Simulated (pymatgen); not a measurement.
# X-ray and neutron powder patterns of Ca₃FeRhO₆

Ca₃FeRhO₆ (space group R3̄c, No. 167); a = 9.188 Å and c = 10.775 Å. The two patterns below are simulations from the same structure, for Co Kα radiation (1.7903 Å) and neutrons of 2.41 Å (without magnetic scattering). The axis d doesn’t depend on the wavelength, so lines of the same planes stand at the same place.

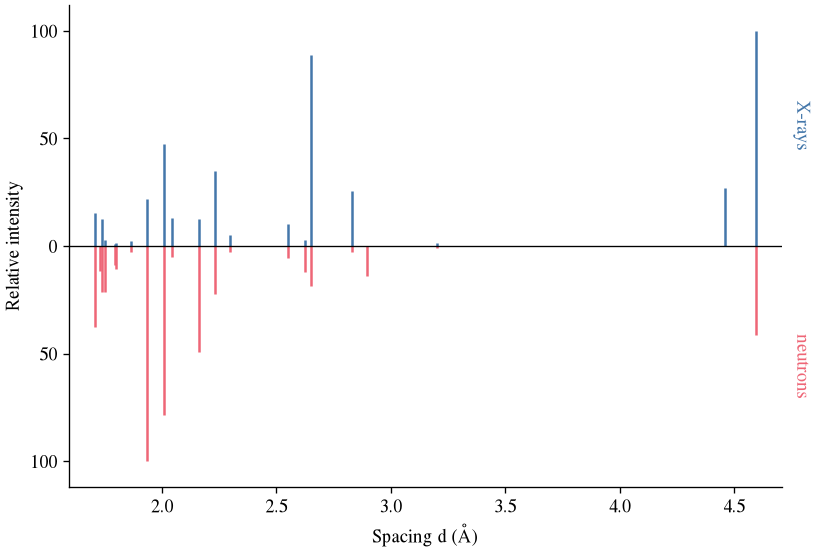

In the range that both cover, (110) (d = 4.594 Å) is the strongest line with X-rays and (223) (d = 1.935 Å) with neutrons. (223) goes from 22 % with X-rays to 100 % with neutrons. (300) goes from 89 % with X-rays to 19 % with neutrons. X-rays scatter from electrons, so Rh with 45 of them outweighs O with 8, and the atoms' scattering falls off towards small d. Neutrons scatter from nuclei, without such a fall-off, and with scattering lengths that have nothing to do with the number of electrons: 5.9 fm for Rh, 9.4 fm for Fe, 4.7 fm for Ca and 5.8 fm for O. The X-ray pattern was computed with B factors of 1.4 to 2.1 Å², the neutron pattern with the atoms at rest. Both patterns are scaled to their strongest line in the range shown; lines under about 0.5 % are missing.

Run times and hardware (pymatgen, Ca3FeRhO6), all on 1 thread of Arm Neoverse V1, shared host:

| run | wall time |
| --- | --- |
| X-ray powder pattern | 1.6 s |
| neutron powder pattern | 1.6 s |
